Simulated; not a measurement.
# How the atoms sit in SnS

SnS (space group Cmcm, No. 63); a = 4.085 Å, b = 11.822 Å and c = 4.088 Å. This is the relaxed structure, by r²SCAN.

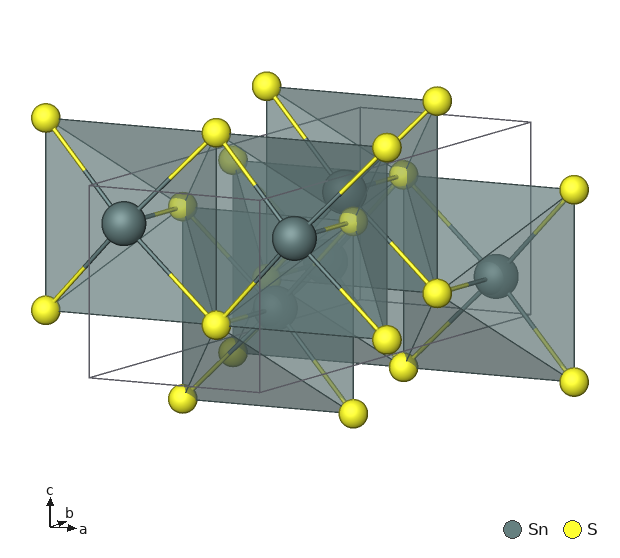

The Sn atoms sit inside the shaded polyhedra. The frame is the conventional cell. Atoms beyond the cell are drawn where they complete the neighbours of those inside.

Each Sn has five S neighbours, one at 2.57 Å and four at 2.91 Å, at the corners of a distorted square pyramid. The SnS₅ square pyramids share edges and corners with one another. Each S is bound to five Sn. The bonds drawn link the atoms into layers; none run from one layer to the next.

With 4 formula units in a cell of 197.4 Å³ the density is 5.07 g/cm³.

Run time: 85 s on 4 threads of Arm Neoverse N1, shared host (cell relaxation, r2SCAN, SnS, 4 atoms, k-mesh 8×8×8, cutoff 500 eV).
